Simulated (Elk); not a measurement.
# Be2C (Fm-3m): optical spectra by all-electron TDDFT kernels and BSE

Can a cheap TDDFT kernel stand in for the Bethe-Salpeter equation in Be2C (Fm-3m)?

Program: Elk 11.2.3 (patched build). Level of theory: PBE with a scissors shift, linear response and BSE, all-electron APW+lo. Results are calculated unless marked as measured.

The database entry behind the starting cell differs from later determinations by our own check (0.1 to 0.3 % short, probably kX units), so it need not match the best structure at ambient conditions.

## Step 1: Starting point

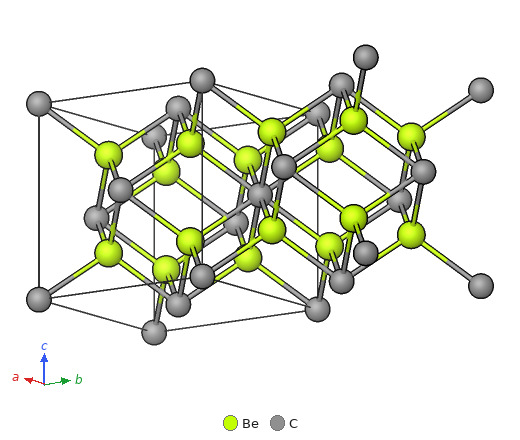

The cell as given, from a free direction (beryllium green, carbon grey). 1×2×1 cells are drawn. This picture shows the conventional cell, with its axes. Some periodic images of atoms are drawn too.

Coordinates:

```cif
data_structure
_symmetry_space_group_name_H-M 'Fm-3m'
_symmetry_Int_Tables_number 225
_cell_length_a 4.3300
_cell_length_b 4.3300
_cell_length_c 4.3300
_cell_angle_alpha 90.000
_cell_angle_beta 90.000
_cell_angle_gamma 90.000
_cell_volume 81.18
loop_
_atom_site_label
_atom_site_type_symbol
_atom_site_symmetry_multiplicity
_atom_site_Wyckoff_symbol
_atom_site_fract_x
_atom_site_fract_y
_atom_site_fract_z
_atom_site_occupancy
Be1 Be 8 c 0.25000 0.75000 0.75000 1
C1 C 4 a 0.00000 0.00000 0.00000 1
```

The cell and positions come from the Crystallography Open Database and are kept as given unless a step says otherwise.

## Step 2: Ground state

elk.in reads:

```
tasks
  0

xctype
  20

rgkmax
  8.5

gmaxvr
  18.0

lmaxapw
  10

lmaxo
  8

nxlo
  2

lorbcnd
  .true.

autolinengy
  .true.

tshift
  .false.

ngridk
  8 8 8

swidth
  0.0005

maxscl
  80

sppath
  './'

avec
  -0.0000000000 4.0912570598 4.0912570598
  4.0912570598 0.0000000000 4.0912570598
  4.0912570598 4.0912570598 -0.0000000000

atoms
  2
  'Be.in'
  2
  0.2500000000 0.2500000000 0.2500000000
  0.7500000000 0.7500000000 0.7500000000
  'C.in'
  1
  0.0000000000 0.0000000000 0.0000000000
```

Started as:

```sh
$ OMP_NUM_THREADS=4 elk > log
```

Numbers of over 12 decimals in the logs are rounded to 6 here.

What it wrote:

```text
┌─────────────────────────┐
│ Elk code version 11.2.3 │
└─────────────────────────┘

All units are atomic (Hartree, Bohr, etc.)

┌─────────────────────────────────────────────────┐
│ Ground-state run starting from atomic densities │
└─────────────────────────────────────────────────┘

Lattice vectors :
  -0.000000000       4.091257060       4.091257060
   4.091257060       0.000000000       4.091257060
   4.091257060       4.091257060      -0.000000000

Reciprocal lattice vectors :
 -0.7678795558      0.7678795558      0.7678795558
  0.7678795558     -0.7678795558      0.7678795558
  0.7678795558      0.7678795558     -0.7678795558

Unit cell volume      :    136.9620661
Brillouin zone volume :    1.811086971

Muffin-tin inner radius fraction :   0.1000000000E-01

Nuclei treated as point charges

Species : 1 (Be)
 parameters loaded from : Be.in
 name : beryllium
 nuclear charge    :   -4.000000000
 electronic charge :    4.000000000
 atomic mass :    16428.20280
 muffin-tin radius :    1.746566274
 number of radial points in muffin-tin :    593
 inner part over the whole radius :   0.9921926558E-02
 number on inner part of muffin-tin    :    403
 approximate nuclear radius :   0.4290726161E-04
 number of mesh points to nuclear radius :    156
 atomic positions (lattice), magnetic fields (Cartesian) :
  1 :   0.25000000  0.25000000  0.25000000    0.00000000  0.00000000  0.00000000
  2 :  -0.25000000 -0.25000000 -0.25000000    0.00000000  0.00000000  0.00000000

Species : 2 (C)
 parameters loaded from : C.in
 name : carbon
 nuclear charge    :   -6.000000000
 electronic charge :    6.000000000
 atomic mass :    21894.16674
 muffin-tin radius :    1.746566274
 number of radial points in muffin-tin :    593
 inner part over the whole radius :   0.9766166081E-02
 number on inner part of muffin-tin    :    405
 approximate nuclear radius :   0.4747601631E-04
 number of mesh points to nuclear radius :    166
 atomic positions (lattice), magnetic fields (Cartesian) :
  1 :   0.00000000  0.00000000  0.00000000    0.00000000  0.00000000  0.00000000

Total number of atoms per unit cell :    3
Total muffin-tin volume :    66.95223403
 ratio of muffin-tin to unit cell volume :   0.4888377923

Spin treatment :
 spin-unpolarised

Number of Bravais lattice symmetries :   48
Number of crystal symmetries         :   48
Crystal has inversion symmetry
Real symmetric eigensolver will be used

k-point grid :      8     8     8
k-point offset :    0.000000000       0.000000000       0.000000000
k-point set is reduced with full crystal symmetry group
Total number of k-points :       29

Muffin-tin radius times maximum |G+k| :    8.500000000
 using average radius
Maximum |G+k| for APW functions       :    4.866691936
Maximum (1/2)|G+k|²                   :    11.84234520
Maximum |G| for potential and density :    18.00000000
[...]
Coulomb                     :     -124.22376469345
 Coulomb potential           :     -84.296418944240
 nuclear-nuclear             :     -25.886171430123
 electron-nuclear            :     -113.26048262046
 Hartree                     :      14.922889357131
 Madelung                    :     -82.075555221330
 xc potential                :     -16.616374153809
 exchange                    :     -10.948878463905
 correlation                 :    -0.472819
 electron entropic           :    -0.97896978707917E-12
 total energy                :     -67.862194076379

Difference between fixed linearisation and Fermi energies (dlefe) :  -0.1715510539

Density of states at Fermi energy :   0.2000012041E-06
 (states/Hartree/unit cell)

Estimated indirect band gap :   0.1013073593
 from k-point 1 to k-point 21
Estimated direct band gap   :   0.2089637154
 at k-point 1

Charges :
 core                        :    6.000000000
 valence                     :    8.000000000
 interstitial                :    2.629998858
 muffin-tins (core leakage)
  species : 1 (Be)
   atom 1                    :    2.828617090     (  0.1622527863E-02)
   atom 2                    :    2.828617090     (  0.1622527863E-02)
  species : 2 (C)
   atom 1                    :    5.712766961     (  0.5669277152E-05)
 total in muffin-tins        :    11.37000114
 total calculated charge     :    13.99676189
 total charge                :    14.00000000
 error                       :   0.3238110445E-02

[... loops left out ...]

┌──────────────────┐
│ Loop number : 15 │
└──────────────────┘

Energies :
 Fermi                       :     0.317008
 sum of occupied eigenvalues :     -31.679746788288
 electron kinetic            :      67.339728081071
 core electron kinetic       :      58.767212935816
 Coulomb                     :     -123.70752535073
 Coulomb potential           :     -84.507940824340
 nuclear-nuclear             :     -25.886171430123
 electron-nuclear            :     -111.99589907948
 Hartree                     :      14.174545158874
 Madelung                    :     -81.453554938560
 xc potential                :     -14.511534045019
 exchange                    :     -10.819309129002
 correlation                 :    -0.482605
 electron entropic           :    -0.97896987947195E-12
 total energy                :     -67.669711402110

Difference between fixed linearisation and Fermi energies (dlefe) :  -0.1831455109

Density of states at Fermi energy :   0.2000012019E-06
 (states/Hartree/unit cell)

Estimated indirect band gap :   0.4293444367E-01
 from k-point 1 to k-point 21
Estimated direct band gap   :   0.1518544467
 at k-point 1

Charges :
 core                        :    6.000000000
 valence                     :    8.000000000
 interstitial                :    2.828109541
 muffin-tins (core leakage)
  species : 1 (Be)
   atom 1                    :    2.926168533     (  0.1575149814E-02)
   atom 2                    :    2.926168533     (  0.1575149814E-02)
  species : 2 (C)
   atom 1                    :    5.319553393     (  0.5876684076E-05)
 total in muffin-tins        :    11.17189046
 total calculated charge     :    13.99685256
 total charge                :    14.00000000
 error                       :   0.3147437388E-02

┌──────────────────────────────┐
│ Self-consistent loop stopped │
└──────────────────────────────┘

Warning : core states of species 1 leak from the muffin-tin :   0.1575149814E-02

Wrote STATE.OUT
```

The job ended after 15 s (4 threads of Arm Neoverse V1, shared host; peak memory 0.14 GiB).

Gap 1.17 eV, least direct gap 4.13 eV on this mesh.

## Step 3: TB09 potential

The TB09 potential is fitted to give wider gaps than a GGA at the cost of a density functional; the difference of the two least direct gaps sets the scissors shift.

elk.in, as its differences from that of step 2:

```diff
@@ -4,3 +4,3 @@
 xctype
-  20
+  100 208 12
 
@@ -18,9 +18,3 @@
 
-nxlo
-  2
-
 lorbcnd
-  .true.
-
-autolinengy
   .true.
@@ -37,3 +31,12 @@
 maxscl
-  80
+  35
+
+mixtype
+  3
+
+epspot
+  1.e-5
+
+epsengy
+  1.0
```

Started as:

```sh
$ OMP_NUM_THREADS=4 elk > log
```

What it wrote:

```text
┌─────────────────────────┐
│ Elk code version 11.2.3 │
└─────────────────────────┘

All units are atomic (Hartree, Bohr, etc.)

┌─────────────────────────────────────────────────┐
│ Ground-state run starting from atomic densities │
└─────────────────────────────────────────────────┘

Lattice vectors :
  -0.000000000       4.091257060       4.091257060
   4.091257060       0.000000000       4.091257060
   4.091257060       4.091257060      -0.000000000

Reciprocal lattice vectors :
 -0.7678795558      0.7678795558      0.7678795558
[...]
atom 1                    :    2.882242839     (  0.1265686526E-02)
   atom 2                    :    2.882242839     (  0.1265686526E-02)
  species : 2 (C)
   atom 1                    :    5.387360798     (  0.5010242397E-05)
 total in muffin-tins        :    11.15184648
 total calculated charge     :    13.99746900
 total charge                :    14.00000000
 error                       :   0.2531000832E-02

Tran-Blaha '09 constant c :    1.137942971

┌──────────────────────────────┐
│ Self-consistent loop stopped │
└──────────────────────────────┘

Warning : core states of species 1 leak from the muffin-tin :   0.1265686526E-02

Wrote STATE.OUT
[key lines of the parts left out:]
total energy                :     -56.246026760559
```

It took 38 s on 4 threads; peak memory 0.14 GiB.

Gap 1.81 eV, least direct gap 4.90 eV on this mesh. The potential's own target was not met, but the gap had settled. The shift taken is 0.766 eV.

## Step 4: Shifted mesh for spectra

Spectra converge faster on a mesh shifted off the symmetry points, so the states are solved again there.

elk.in, as its differences from that of step 3:

```diff
@@ -4,3 +4,3 @@
 xctype
-  100 208 12
+  20
 
@@ -18,3 +18,9 @@
 
+nxlo
+  2
+
 lorbcnd
+  .true.
+
+autolinengy
   .true.
@@ -25,3 +31,3 @@
 ngridk
-  8 8 8
+  4 4 4
 
@@ -31,12 +37,9 @@
 maxscl
-  35
+  80
 
-mixtype
-  3
+vkloff
+  0.05 0.15 0.25
 
-epspot
-  1.e-5
-
-epsengy
-  1.0
+nempty
+  10
```

Started as:

```sh
$ OMP_NUM_THREADS=4 elk > log
```

What it wrote:

```text
┌─────────────────────────┐
│ Elk code version 11.2.3 │
└─────────────────────────┘

All units are atomic (Hartree, Bohr, etc.)

┌─────────────────────────────────────────────────┐
│ Ground-state run starting from atomic densities │
└─────────────────────────────────────────────────┘

Lattice vectors :
  -0.000000000       4.091257060       4.091257060
   4.091257060       0.000000000       4.091257060
   4.091257060       4.091257060      -0.000000000

Reciprocal lattice vectors :
 -0.7678795558      0.7678795558      0.7678795558
[...]
muffin-tins (core leakage)
  species : 1 (Be)
   atom 1                    :    2.925702087     (  0.1574668662E-02)
   atom 2                    :    2.925702087     (  0.1574668662E-02)
  species : 2 (C)
   atom 1                    :    5.322893595     (  0.5879859409E-05)
 total in muffin-tins        :    11.17429777
 total calculated charge     :    13.99685023
 total charge                :    14.00000000
 error                       :   0.3149772505E-02

┌──────────────────────────────┐
│ Self-consistent loop stopped │
└──────────────────────────────┘

Warning : core states of species 1 leak from the muffin-tin :   0.1574668662E-02

Wrote STATE.OUT
[key lines of the parts left out:]
total energy                :     -67.667899940430
```

Wall time 31 s (4 threads); peak memory 0.16 GiB; 1.9 min of CPU time.

Gap 1.37 eV, least direct gap 4.24 eV on this mesh.

## Step 5: Independent particles

The simplest spectrum: a sum over transitions, no local fields.

elk.in, as its differences from that of step 4:

```diff
@@ -1,3 +1,4 @@
 tasks
-  0
+  120
+  121
 
@@ -33,8 +34,2 @@
 
-swidth
-  0.0005
-
-maxscl
-  80
-
 vkloff
@@ -44,2 +39,20 @@
   10
+
+swidth
+  0.00551
+
+scissor
+  0.02814
+
+gmaxrf
+  2.5
+
+wplot
+  277 100 0
+  0.0 0.5107
+
+optcomp
+  1 1
+  2 2
+  3 3
```

Started as:

```sh
$ OMP_NUM_THREADS=4 elk > log
```

What it wrote:

```text
┌─────────────────────────────────┐
│ Elk code version 11.2.3 started │
└─────────────────────────────────┘

Info(readinput): the functional depends on the density's gradient
 muffin-tin radial points multiplied by    2.00000
 (not where nrmtscf is given)

┌────────────────────┐
│ Current task : 120 │
└────────────────────┘
Info(checkmt): changed muffin-tin radius of species 1 (Be) from   1.8000 to   1.7466
Info(checkmt): changed muffin-tin radius of species 2 (C) from   1.8000 to   1.7466

Info(genpmat): 1 of 64 k-points
Info(genpmat): 2 of 64 k-points
[... further progress lines ...]

Info(writepmat):
 momentum matrix elements written to file PMAT.OUT

┌────────────────────┐
│ Current task : 121 │
└────────────────────┘
Info(dielectric): 1 of 64 k-points
Info(dielectric): 2 of 64 k-points
[... further progress lines ...]

Info(dielectric):
 dielectric tensor written to EPSILON_ij.OUT
 optical conductivity written to SIGMA_ij.OUT
 for components
  i = 1, j = 1
  i = 2, j = 2
  i = 3, j = 3

┌──────────────────┐
│ Elk code stopped │
└──────────────────┘
```

Wall time 1.5 s (4 threads); peak memory 0.09 GiB.

ε(0) = 7.51, tallest peak 42.9 at 8.13 eV.

## Step 6: RPA with local fields

Local fields come in through the Hartree kernel.

elk.in, as its differences from that of step 5:

```diff
@@ -1,4 +1,3 @@
 tasks
-  120
-  121
+  320
 
@@ -47,3 +46,3 @@
 gmaxrf
-  2.5
+  1.5
 
@@ -57,2 +56,5 @@
   3 3
+
+fxctype
+  1
```

Started as:

```sh
$ OMP_NUM_THREADS=4 elk > log
```

What it wrote:

```text
┌─────────────────────────────────┐
│ Elk code version 11.2.3 started │
└─────────────────────────────────┘

Info(readinput): the functional depends on the density's gradient
 muffin-tin radial points multiplied by    2.00000
 (not where nrmtscf is given)

┌────────────────────┐
│ Current task : 320 │
└────────────────────┘
Info(checkmt): changed muffin-tin radius of species 1 (Be) from   1.8000 to   1.7466
Info(checkmt): changed muffin-tin radius of species 2 (C) from   1.8000 to   1.7466
Info(tddftlr): 1 of 64 k-points
Info(tddftlr): 3 of 64 k-points
[... further progress lines ...]

Info(tddftlr):
 Dielectric tensor written to EPSILON_TDDFT_ij.OUT
 Inverse written to EPSINV_TDDFT_ij.OUT
 Macroscopic part written to EPSM_TDDFT_ij.OUT
 for components
  i = 1, j = 1
  i = 2, j = 2
  i = 3, j = 3

 Faraday angle parameters Δδ and Δβ written to FARADAY.OUT
 MOKE Kerr angle written to KERR_TDDFT.OUT
 Magnetic linear dichroism (MLD) spectrum written to MLD.OUT

 Note that the q-vector is zero and therefore the head of the
 tensor is a 3 × 3 matrix and the wings are 3 × ngrf matrices

┌──────────────────┐
│ Elk code stopped │
└──────────────────┘
```

Run time: 2.5 s. Hardware: 4 threads; peak memory 0.1 GiB; 8.7 s of CPU time.

ε(0) = 7.13, tallest peak 41.7 at 8.18 eV.

## Step 7: Bootstrap kernel

The bootstrap kernel is long-ranged and tied to the screening, and can bind an exciton.

elk.in, as its differences from that of step 6:

```diff
@@ -58,3 +58,3 @@
 fxctype
-  1
+  210
```

Started as:

```sh
$ OMP_NUM_THREADS=4 elk > log
```

What it wrote:

```text
┌─────────────────────────────────┐
│ Elk code version 11.2.3 started │
└─────────────────────────────────┘

Info(readinput): the functional depends on the density's gradient
 muffin-tin radial points multiplied by    2.00000
 (not where nrmtscf is given)

┌────────────────────┐
│ Current task : 320 │
└────────────────────┘
Info(checkmt): changed muffin-tin radius of species 1 (Be) from   1.8000 to   1.7466
Info(checkmt): changed muffin-tin radius of species 2 (C) from   1.8000 to   1.7466
Info(tddftlr): 1 of 64 k-points
Info(tddftlr): 3 of 64 k-points
[... further progress lines ...]
Info(tddftlr): done 10 bootstrap iterations
 head of matrix v⁻¹⸍² f_xc v⁻¹⸍² :   0.1175683731
  multiplied by -4π gives α :   -1.477407749

Info(tddftlr):
 Dielectric tensor written to EPSILON_TDDFT_ij.OUT
 Inverse written to EPSINV_TDDFT_ij.OUT
 Macroscopic part written to EPSM_TDDFT_ij.OUT
 for components
  i = 1, j = 1
  i = 2, j = 2
  i = 3, j = 3

 Faraday angle parameters Δδ and Δβ written to FARADAY.OUT
 MOKE Kerr angle written to KERR_TDDFT.OUT
 Magnetic linear dichroism (MLD) spectrum written to MLD.OUT

 Note that the q-vector is zero and therefore the head of the
 tensor is a 3 × 3 matrix and the wings are 3 × ngrf matrices

┌──────────────────┐
│ Elk code stopped │
└──────────────────┘
```

It took 2.5 s on 4 threads; peak memory 0.1 GiB; 8.6 s of CPU time.

ε(0) = 7.91, tallest peak 38.8 at 7.73 eV.

## Step 8: Adiabatic LDA kernel

A local kernel lacks the 1/q² term that binds excitons in a solid.

elk.in, as its differences from that of step 7:

```diff
@@ -58,3 +58,3 @@
 fxctype
-  210
+  3
```

Started as:

```sh
$ OMP_NUM_THREADS=4 elk > log
```

What it wrote:

```text
┌─────────────────────────────────┐
│ Elk code version 11.2.3 started │
└─────────────────────────────────┘

Info(readinput): the functional depends on the density's gradient
 muffin-tin radial points multiplied by    2.00000
 (not where nrmtscf is given)

┌────────────────────┐
│ Current task : 320 │
└────────────────────┘
Info(checkmt): changed muffin-tin radius of species 1 (Be) from   1.8000 to   1.7466
Info(checkmt): changed muffin-tin radius of species 2 (C) from   1.8000 to   1.7466
Info(tddftlr): 1 of 64 k-points
Info(tddftlr): 2 of 64 k-points
[... further progress lines ...]

Info(tddftlr):
 Dielectric tensor written to EPSILON_TDDFT_ij.OUT
 Inverse written to EPSINV_TDDFT_ij.OUT
 Macroscopic part written to EPSM_TDDFT_ij.OUT
 for components
  i = 1, j = 1
  i = 2, j = 2
  i = 3, j = 3

 Faraday angle parameters Δδ and Δβ written to FARADAY.OUT
 MOKE Kerr angle written to KERR_TDDFT.OUT
 Magnetic linear dichroism (MLD) spectrum written to MLD.OUT

 Note that the q-vector is zero and therefore the head of the
 tensor is a 3 × 3 matrix and the wings are 3 × ngrf matrices

┌──────────────────┐
│ Elk code stopped │
└──────────────────┘
```

Elapsed: 3 s, on 4 threads; peak memory 0.1 GiB.

ε(0) = 7.25, tallest peak 42.3 at 8.18 eV.

## Step 9: Inverse dielectric matrix

The static inverse dielectric matrix screens the electron-hole attraction in the next steps.

elk.in, as its differences from that of step 8:

```diff
@@ -1,3 +1,3 @@
 tasks
-  320
+  180
 
@@ -46,3 +46,3 @@
 gmaxrf
-  1.5
+  2.5
 
@@ -56,5 +56,2 @@
   3 3
-
-fxctype
-  3
```

Started as:

```sh
$ OMP_NUM_THREADS=4 elk > log
```

What it wrote:

```text
┌─────────────────────────────────┐
│ Elk code version 11.2.3 started │
└─────────────────────────────────┘

Info(readinput): the functional depends on the density's gradient
 muffin-tin radial points multiplied by    2.00000
 (not where nrmtscf is given)

┌────────────────────┐
│ Current task : 180 │
└────────────────────┘
Info(checkmt): changed muffin-tin radius of species 1 (Be) from   1.8000 to   1.7466
Info(checkmt): changed muffin-tin radius of species 2 (C) from   1.8000 to   1.7466

Info(epsinv): 1 of 8 q-points
Info(epsinv): 2 of 8 q-points
[... further progress lines ...]

Info(writeepsinv):
 inverse RPA dielectric function, ϵ⁻¹(G,G',q,w), written to EPSINV.OUT

┌──────────────────┐
│ Elk code stopped │
└──────────────────┘
```

Elapsed: 23 s, on 4 threads; peak memory 0.1 GiB; 87 s of CPU time.

(Part 1 of 2 ends here.)

[Paths, hosts, dates, memory and timing lines, banners, echoed tables and standing remarks are left out of the program output.]

[Logs are printed without paths, hosts, clocks, repeated set-up lines and the standing remarks that a program may print on its own settings, such as how far it seeks lower states.]

[Runs of the session that timed out or met a known fault of the program may be left out.]

[Hosts, paths, dates, database ids (printed as entryN), source tags and the programs' standing remarks are cut or masked in the printed files.]
